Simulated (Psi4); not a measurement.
# H2O2 (hydrogen peroxide): CCSD/def2-SVP (sweep point 7)

What is the vertical ionisation energy of H2O2 (hydrogen peroxide) at CCSD/def2-SVP (sweep point 7)? The job is set up through a Python script.

Program for the calculation: Psi4 1.11.

4 further runs of the same task are left out: 4 set aside as unsound or not needed.

**Experimental background.**

Hydrogen peroxide is a twisted chain in which a single O–O bond joins two hydroxyl groups turned out of a common plane. In the gas the O–O bond is 1.4518 ± 0.0006 Å long and the O–H bond 0.962 ± 0.001 Å, with an H–O–O angle of 100.0 ± 0.1° and a dihedral angle of 113.7 ± 0.2° [2]. These are equilibrium parameters, fitted to the rotational constants of HOOH, HOOD and DOOD after coupled-cluster corrections for vibration [2]. They can be compared directly with a computed minimum, though they are not wholly independent of theory.

The measured rotational constants describe the vibrating molecule. For the ground state of HOOH, A, B and C are 301730.35, 26168.41 and 25158.11 MHz, and for DOOD 165084.51, 23328.73 and 22018.50 MHz, all quoted from earlier work [2]. Vibrational averaging places them below the constants of the static equilibrium structure, so a calculation at the minimum should give larger ones.

The two hydroxyl groups can also tunnel through the trans barrier between mirror-image forms, which splits the ground state. In HOOD, studied by submillimetre and far-infrared spectroscopy in a flowing gas of mixed isotopologues at room temperature, the splitting is 173461.54 ± 0.02 MHz [2], or roughly 6 cm⁻¹. The fit includes interaction between the two sublevels and gives each its own constants: A, B and C are 212836.71, 24848.38 and 23397.99 MHz in the lower, and 212665.34, 24812.97 and 23447.92 MHz in the upper, with fit uncertainties below 0.1 MHz [2]. A static calculation has no such splitting; it appears only when the torsional motion is solved on the potential. It also depends strongly on isotope, and in HOOH is roughly twice as large.

The infrared bands belong to H₂O₂ in ices and are doubtful as frequencies of the free molecule. After electron-irradiated water ice had been warmed to 170 K and most of the water had sublimed, the residue showed the asymmetric bend at 1389 cm⁻¹, the symmetric bend at 1454 cm⁻¹ and their combination at 2848 cm⁻¹ [3]. In the crystalline water ice at 12 K the combination band lay at 2851 ± 2 cm⁻¹ and was about 45 cm⁻¹ wide [3]. Hydrogen bonding stiffens the bends, the asymmetric one most, and so puts them well above their gas-phase positions. H₂¹⁸O₂, formed at 10 K in an ice grown from acetylene, ¹⁸O₂ and hydrogen atoms, absorbed at 832 and 1384 cm⁻¹ in reflection–absorption spectra [1]; the lower band is probably the O–O stretch.

Sources

[1] "Formation of complex molecules in translucent clouds: Acetaldehyde, vinyl alcohol, ketene, and ethanol via nonenergetic processing of C2H2 ice" (2020, arXiv:2002.06971)
[2] "Accidental Interaction in the Torsional Spectrum of Singly Deuterated Hydrogen Peroxide HOOD" (2021, arXiv:2105.09186)
[3] "Formation of Hydrogen, Oxygen, and Hydrogen Peroxide in Electron Irradiated Crystalline Water Ice" (2005, arXiv:astro-ph/0511548)

The runs below aren't set against these values.

## Step 1: The structure to begin with

H2O2 has 4 atoms, charge 0, and is taken as a singlet. SMILES: `OO`. Geometry: relaxed at PBE0-D4/def2-TZVP.

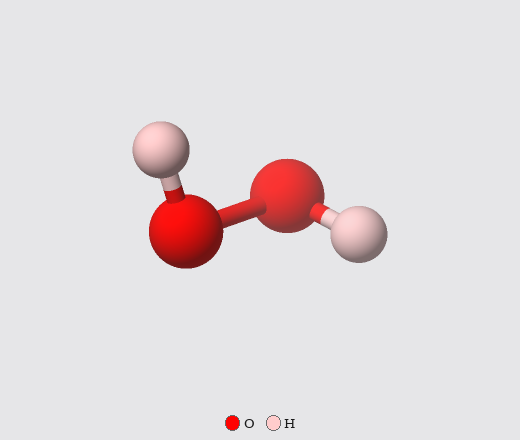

Viewed from a chosen angle; oxygen red, hydrogen pink.

## Step 2: A single-point energy at CCSD/def2-SVP (sweep point 7)

Input file run.py:

```python
import psi4

psi4.set_memory('1600 MB')
psi4.set_num_threads(1)
psi4.core.set_output_file('output.dat', False)

m = psi4.geometry("""
O     -0.486800    -0.581100     0.030600
O      0.048300     0.728400     0.206900
H      0.186400    -1.117000     0.467400
H      0.252100     0.969800    -0.704900
symmetry c1
""")

options = {'puream': True, 'scf_type': 'pk', 'num_frozen_docc': 2, 'd_convergence': 1e-10, 'e_convergence': 1e-10}
psi4.set_options(options)

result = psi4.energy('ccsd/def2-SVP')
print('E =', round(result, 9))
for k, v in sorted(psi4.core.scalar_variables().items()):
    print(f'{k:45s} {v:18.10f}')
```

The run is started by

```sh
python run.py
```

output.dat:

```text
[...]
  Running in c1 symmetry.
[...]
  Nuclear repulsion =   37.283118773714371
[...]
  Multiplicity = 1
[...]
  Nalpha       = 9
  Nbeta        = 9
[...]
    Number of basis functions: 38
[...]
   @RHF iter   1:  -150.60642377110193   -7.07712e-01   8.02928e-03 ADIIS/DIIS
[...]
   @RHF iter  15:  -150.65095883456982   -1.42109e-13   9.81842e-11 DIIS
[...]
    Orbital Energies [Eh]
    ---------------------
    Doubly Occupied:
       1A    -20.616663     2A    -20.616471     3A     -1.463817
       4A     -1.184505     5A     -0.716348     6A     -0.707051
       7A     -0.611519     8A     -0.511086     9A     -0.478542
[...]
  @RHF Final Energy:  -150.65095883456982
   => Energetics <=
    Nuclear Repulsion Energy =             37.2831187737143708
    One-Electron Energy =                -282.0561508837739098
    Two-Electron Energy =                  94.1220732754897398
    Total Energy =                       -150.6509588345697921
[...]
 Multipole Moments:
 ------------------------------------------------------------------------------------
     Multipole            Electronic (a.u.)      Nuclear  (a.u.)        Total (a.u.)
 ------------------------------------------------------------------------------------
 L = 1.  Multiply by 2.5417464519 to convert [e a0] to [Debye]
 Dipole X            :         -0.1030429            0.7731780            0.6701351
 Dipole Y            :          0.0346261           -0.2596362           -0.2250101
 Dipole Z            :          0.0558266           -0.4187680           -0.3629414
 Magnitude           :                                                    0.7946302
[...]
      * MP2 total energy                      = -151.034290464994712
[...]
      * CCSD total energy                     = -151.048912268547809
```

On the terminal:

```text
E = -151.048912269
CC D1 DIAGNOSTIC                                    0.0215071111
CC D2 DIAGNOSTIC                                    0.1702561819
CC NEW D1 DIAGNOSTIC                                0.0215071111
CC T1 DIAGNOSTIC                                    0.0091174747
CCSD CORRELATION ENERGY                            -0.3979534340
CCSD DOUBLES ENERGY                                -0.3979534340
CCSD ITERATIONS                                    19.0000000000
CCSD OPPOSITE-SPIN CORRELATION ENERGY              -0.3128876169
CCSD SAME-SPIN CORRELATION ENERGY                  -0.0850658171
CCSD SINGLES ENERGY                                 0.0000000000
CCSD TOTAL ENERGY                                -151.0489122685
CURRENT CORRELATION ENERGY                         -0.3979534340
CURRENT ENERGY                                   -151.0489122685
CURRENT REFERENCE ENERGY                         -150.6509588346
DD SOLVATION ENERGY                                 0.0000000000
HF KINETIC ENERGY                                 150.3559337268
HF POTENTIAL ENERGY                              -301.0068925614
HF TOTAL ENERGY                                  -150.6509588346
HF VIRIAL RATIO                                     2.0019621780
MP2 CORRELATION ENERGY                             -0.3833316304
MP2 DOUBLES ENERGY                                 -0.3833316304
MP2 OPPOSITE-SPIN CORRELATION ENERGY               -0.2855988777
MP2 SAME-SPIN CORRELATION ENERGY                   -0.0977327527
MP2 SINGLES ENERGY                                 -0.0000000000
MP2 TOTAL ENERGY                                 -151.0342904650
NUCLEAR REPULSION ENERGY                           37.2831187737
ONE-ELECTRON ENERGY                              -282.0561508838
PCM POLARIZATION ENERGY                             0.0000000000
PE ENERGY                                           0.0000000000
SCF ITERATION ENERGY                             -150.6509588346
SCF ITERATIONS                                     15.0000000000
SCF TOTAL ENERGY                                 -150.6509588346
TWO-ELECTRON ENERGY                                94.1220732755
```

Wall time 2 s (1 thread of Intel Xeon 6975P-C (Granite Rapids), shared host); peak memory 0.19 GiB.

## Step 3: The doublet cation

Input file job.py:

```python
import psi4

psi4.set_memory(1600000000)
psi4.set_num_threads(1)
psi4.set_output_file('output.dat', False)

mol = psi4.geometry("""
1 2
O     -0.486800    -0.581100     0.030600
O      0.048300     0.728400     0.206900
H      0.186400    -1.117000     0.467400
H      0.252100     0.969800    -0.704900
symmetry c1
""")

psi4.set_options({
    'reference': 'uhf',
    'puream': True,
    'scf_type': 'pk',
    'num_frozen_docc': 2,
    'd_convergence': 1e-10,
    'e_convergence': 1e-10,
    'maxiter': 150,
})

energy_value = psi4.energy("ccsd/def2-SVP")
print('E =', round(energy_value, 9))
```

The run is started by

```sh
python job.py
```

output.dat:

```text
[...]
  Running in c1 symmetry.
[...]
  Nuclear repulsion =   37.283118773714371
[...]
  Multiplicity = 2
[...]
  Nalpha       = 9
  Nbeta        = 8
[...]
    Number of basis functions: 38
[...]
   @UHF iter   1:  -150.17136840639549   -2.72657e-01   9.57971e-03 ADIIS/DIIS
[...]
   @UHF iter  30:  -150.23568941630896    5.68434e-14   7.52588e-11 DIIS
[...]
   @S^2 Observed:                7.666782683E-01
[...]
    Orbital Energies [Eh]
    ---------------------
    Alpha Occupied:
       1A    -21.095730     2A    -21.095512     3A     -1.921522
       4A     -1.638145     5A     -1.169779     6A     -1.134364
       7A     -1.063976     8A     -0.976700     9A     -0.949330
    Alpha Virtual:
      10A     -0.150013    11A     -0.099000    12A     -0.041293
      13A      0.480261    14A      0.481852    15A      0.716335
      16A      0.752653    17A      0.807840    18A      0.836836
      19A      0.895218    20A      0.915777    21A      1.076205
      22A      1.151878    23A      1.230729    24A      1.270923
      25A      1.412277    26A      1.578715    27A      2.132681
[...]
  @UHF Final Energy:  -150.23568941630896
   => Energetics <=
    Nuclear Repulsion Energy =             37.2831187737143708
    One-Electron Energy =                -274.4946749164897710
    Two-Electron Energy =                  86.9758667264664354
    Total Energy =                       -150.2356894163089578
  UHF NO Occupations:
  HONO-2 :    7  A 1.9990585
  HONO-1 :    8  A 1.9933704
[...]
 Multipole Moments:
 ------------------------------------------------------------------------------------
     Multipole            Electronic (a.u.)      Nuclear  (a.u.)        Total (a.u.)
 ------------------------------------------------------------------------------------
 L = 1.  Multiply by 2.5417464519 to convert [e a0] to [Debye]
 Dipole X            :         -0.0630813            0.7731780            0.7100967
 Dipole Y            :          0.0212281           -0.2596362           -0.2384081
 Dipole Z            :          0.0341887           -0.4187680           -0.3845793
 Magnitude           :                                                    0.8420077
[...]
      * MP2 total energy                      = -150.629586666292056
[...]
      * CCSD total energy                     = -150.635872926962065
```

Standard output:

```text
E = -150.635872927
```

It took 3 s on 1 thread of Intel Xeon 6975P-C (Granite Rapids), shared host; peak memory 0.2 GiB.

## Step 4: Outcome

Level: CCSD/def2-SVP (sweep point 7), 2 core orbitals frozen.

```
                                                                  quantity          value
                                                singlet H2O2: total energy  -151.04891 Eh
                         singlet H2O2: HOMO energy (Hartree–Fock orbitals)      -13.02 eV
                         singlet H2O2: LUMO energy (Hartree–Fock orbitals)        4.91 eV
                       singlet H2O2: HOMO–LUMO gap (Hartree–Fock orbitals)       17.94 eV
                 singlet H2O2: correlation energy (2 core orbitals frozen)     -398.0 mEh
                                               singlet H2O2: T1 diagnostic          0.009
                                              doublet cation: total energy  -150.63587 Eh
doublet cation: HOMO energy (Hartree–Fock orbitals) (highest over α and β)      -22.24 eV
 doublet cation: LUMO energy (Hartree–Fock orbitals) (lowest over α and β)       -9.75 eV
               doublet cation: correlation energy (2 core orbitals frozen)     -400.2 mEh
                         doublet cation: ⟨S²⟩ of the reference determinant          0.767
                                             doublet cation: T1 diagnostic          0.023
                        vertical ionisation energy (to the doublet cation)      11.239 eV
```

Removing an electron at fixed nuclei costs 11.24 eV (259 kcal/mol).
